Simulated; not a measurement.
# HfCl2O (singlet): relaxing a cheap start

Aim: relax a generated start of HfCl2O (singlet) and see which bonds hold.

The runs use an electronic-structure code, Gaussian basis; RKS PBE0/def2-SVP.

**1. Where the work starts**

4 atoms, charge 0, spin multiplicity 1.

Atoms are counted from 1 here; the program's logs count them from 0.

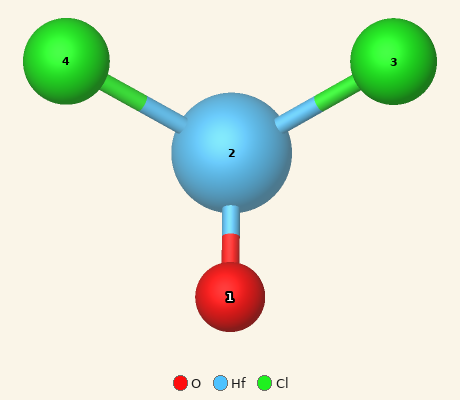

The starting geometry (oxygen red, hafnium blue, chlorine green); atoms are numbered from 1 in the order of the file.

The start is a generated structure. Sticks and bond lists go by distance. No spin-orbit coupling is included. Elements past krypton take def2 core potentials. 

**2. Relaxation**

in.yaml

```yaml
crystal:
  periodic: [false, false, false]
  atoms:
    - {symbol: O, position_ang: [0.561970, 1.213950, 1.084410]}
    - {symbol: Hf, position_ang: [-0.349500, -0.106890, 0.431720]}
    - {symbol: Cl, position_ang: [1.111050, -1.732950, -0.067230]}
    - {symbol: Cl, position_ang: [-1.323520, 0.625880, -1.448900]}
basis:
  gaussian: {orbitals: def2-SVP}
hamiltonian: {xc: pbe0}
relax: {f_tol: 0.01, max_steps: 150}
```

Started as:

```console
$ dft run in.yaml --threads 1 --pin off --events-out ev --progress --plain --max-ram 16896MiB --backend cuda --devices 0, --max-vram 18GiB
```

Log (excerpt; [...] marks lines left out):

```text
Functional definition: PBE0
  name "PBE0"
  cite "Adamo & Barone, J. Chem. Phys. 110, 6158 (1999) doi:10.1063/1.478522"
  cite "Perdew, Burke & Ernzerhof, Phys. Rev. Lett. 77, 3865 (1996) doi:10.1103/PhysRevLett.77.3865"
  parent pbe
[...]
828 factors; integrals over basis functions are off by at most 1.5e-4 eV
[...]
mean field -28383.30891695 eV, -1043.0673638003 hartree, gradient 3.4e-5 eV, S^2 0.000000; 0 other end points of the search recorded, 0 dependent functions left out
[...]
reference -28383.30896184 eV, -1043.0673654499 hartree; 27, 27 occupied and 55, 55 virtual orbitals, 828 factors
relax step   1: F+E_penalty+E_count = -28383.30891695 eV  Δ(F+E_penalty+E_count) = +0.000e0 eV  max|allowed force component| = 2.077e0 eV/Å  Δτ_max = 0.0000 Å  (29 SCF iters, accepted)
[...]
relax step   5: F+E_penalty+E_count = -28383.61618693 eV  Δ(F+E_penalty+E_count) = -1.624e-4 eV  max|allowed force component| = 1.420e-2 eV/Å  Δτ_max = 0.0068 Å  (35 SCF iters, accepted)
[...]
relax step   6: F+E_penalty+E_count = -28383.61620623 eV  Δ(F+E_penalty+E_count) = -1.930e-5 eV  max|allowed force component| = 4.888e-4 eV/Å  Δτ_max = 0.0028 Å  (35 SCF iters, accepted)
828 factors; integrals over basis functions are off by at most 1.6e-4 eV
[...]
mean field -28383.61620623 eV, -1043.0786564729 hartree, gradient 6.3e-6 eV, S^2 0.000000; 1 other end points of the search recorded, 0 dependent functions left out
[...]
reference -28383.61625060 eV, -1043.0786581034 hartree; 27, 27 occupied and 55, 55 virtual orbitals, 828 factors
Total energy: -28383.61625060 eV, -1043.0786581034 hartree
Atom 0 at     0.540740     1.237382     1.160194 Å, force    -0.000313    -0.000489    -0.000356 eV/Å
Atom 1 at    -0.260955    -0.073555     0.334196 Å, force     0.000342     0.000249    -0.000052 eV/Å
Atom 2 at     1.218937    -1.898792     0.023992 Å, force     0.000166    -0.000067     0.000310 eV/Å
Atom 3 at    -1.498722     0.734955    -1.518382 Å, force    -0.000195     0.000308     0.000098 eV/Å
Dipole moment:    -0.691212    -0.493811     0.374669 e Å
```

Run time: 5.5 s. Hardware: 1 × NVIDIA H100 80GB HBM3 with 1 thread of AMD EPYC 7R13 (Zen 3), shared host; peak host memory 0.82 GiB.

Relaxation path:

```
step  energy from step 1 (eV)  largest force component (eV/Å)
   1                   0.0000                          2.0775
   2                  -0.2695                          0.5566
   3                  -0.2941                          0.2151
   4                  -0.3071                          0.0307
   5                  -0.3073                          0.0142
   6                  -0.3073                          0.0005
```

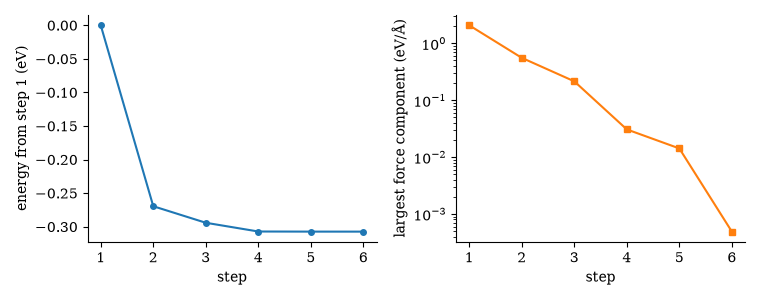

Energy and force, step by step.

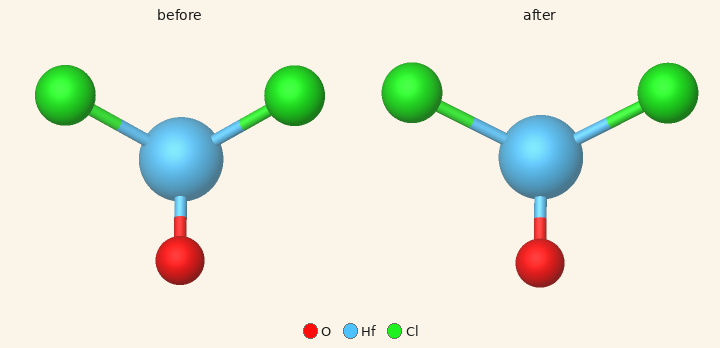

Before and after, at one scale.

Bond lengths before and after, largest changes first:

```csv
bond,before (Å),after (Å),change (Å)
Hf2–Cl4,2.241,2.370,+0.129
Hf2–Cl3,2.242,2.370,+0.128
O1–Hf2,1.732,1.745,+0.012
```

Mulliken charges at the end point, from the report:

```
atom  value (e)
  O1      -0.33
 Hf2       0.92
 Cl3      -0.30
 Cl4      -0.30
```

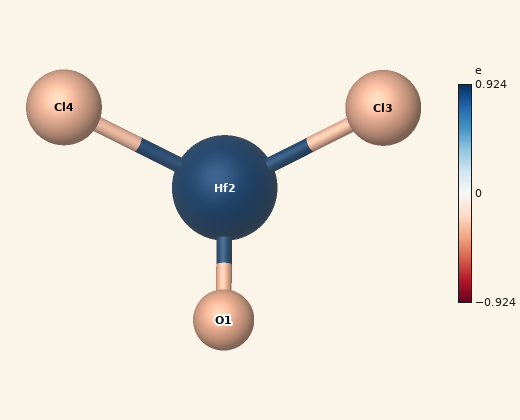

Mulliken charges at the end point, from the report, as colours on the atoms.

At the end: Bond lengths: O1–Hf2 1.745 Å, Hf2–Cl3 2.370 Å, Hf2–Cl4 2.370 Å. Angles: O1–Hf2–Cl3 110.7°, O1–Hf2–Cl4 110.7°, Cl3–Hf2–Cl4 119.1°.

**3. Outcome**

```
                  quantity           value
                     steps               6
             energy gained        0.307 eV
shift from the start (rms)         0.173 Å
              total energy  -28383.6163 eV
             dipole moment          4.46 D
```

What this shows: The bonds of the start are those of the end. Hf2–Cl4 went from 2.241 to 2.370 Å. No vibrations were run, so this is a stationary point, not a proven minimum, and this spin need not be the ground state's.
